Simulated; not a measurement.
# The band structure of Mo

Mo in the cubic space group Im3̄m; a = 3.147 Å. The bands below were computed with PBE (a plane-wave cutoff of 420 eV and 10 × 10 × 10 k-points). Dots are the computed points. Zero is the Fermi level.

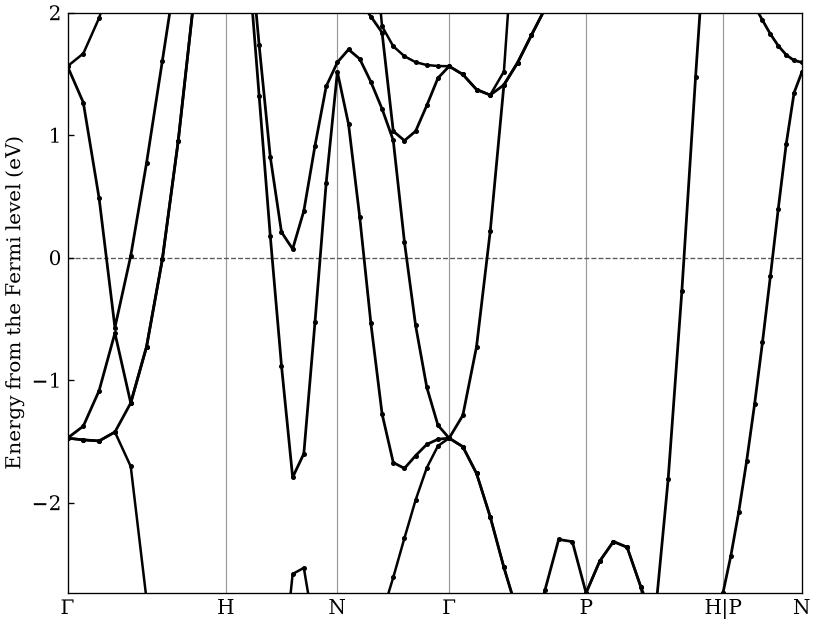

Three bands cross the Fermi level on these lines, so there is no gap. The lowest of them runs from −3.15 eV between P and Γ (about 40 % of the way from P) to 3.90 eV at H. Another, higher up, runs from −1.47 eV at Γ to 3.90 eV at H. Spin–orbit coupling isn't included.

The run (SCF and bands, PBE, Mo, 1 atom, k-mesh 10×10×10, cutoff 420 eV) took 0.49 s on 4 threads of Arm Neoverse V1, shared host.
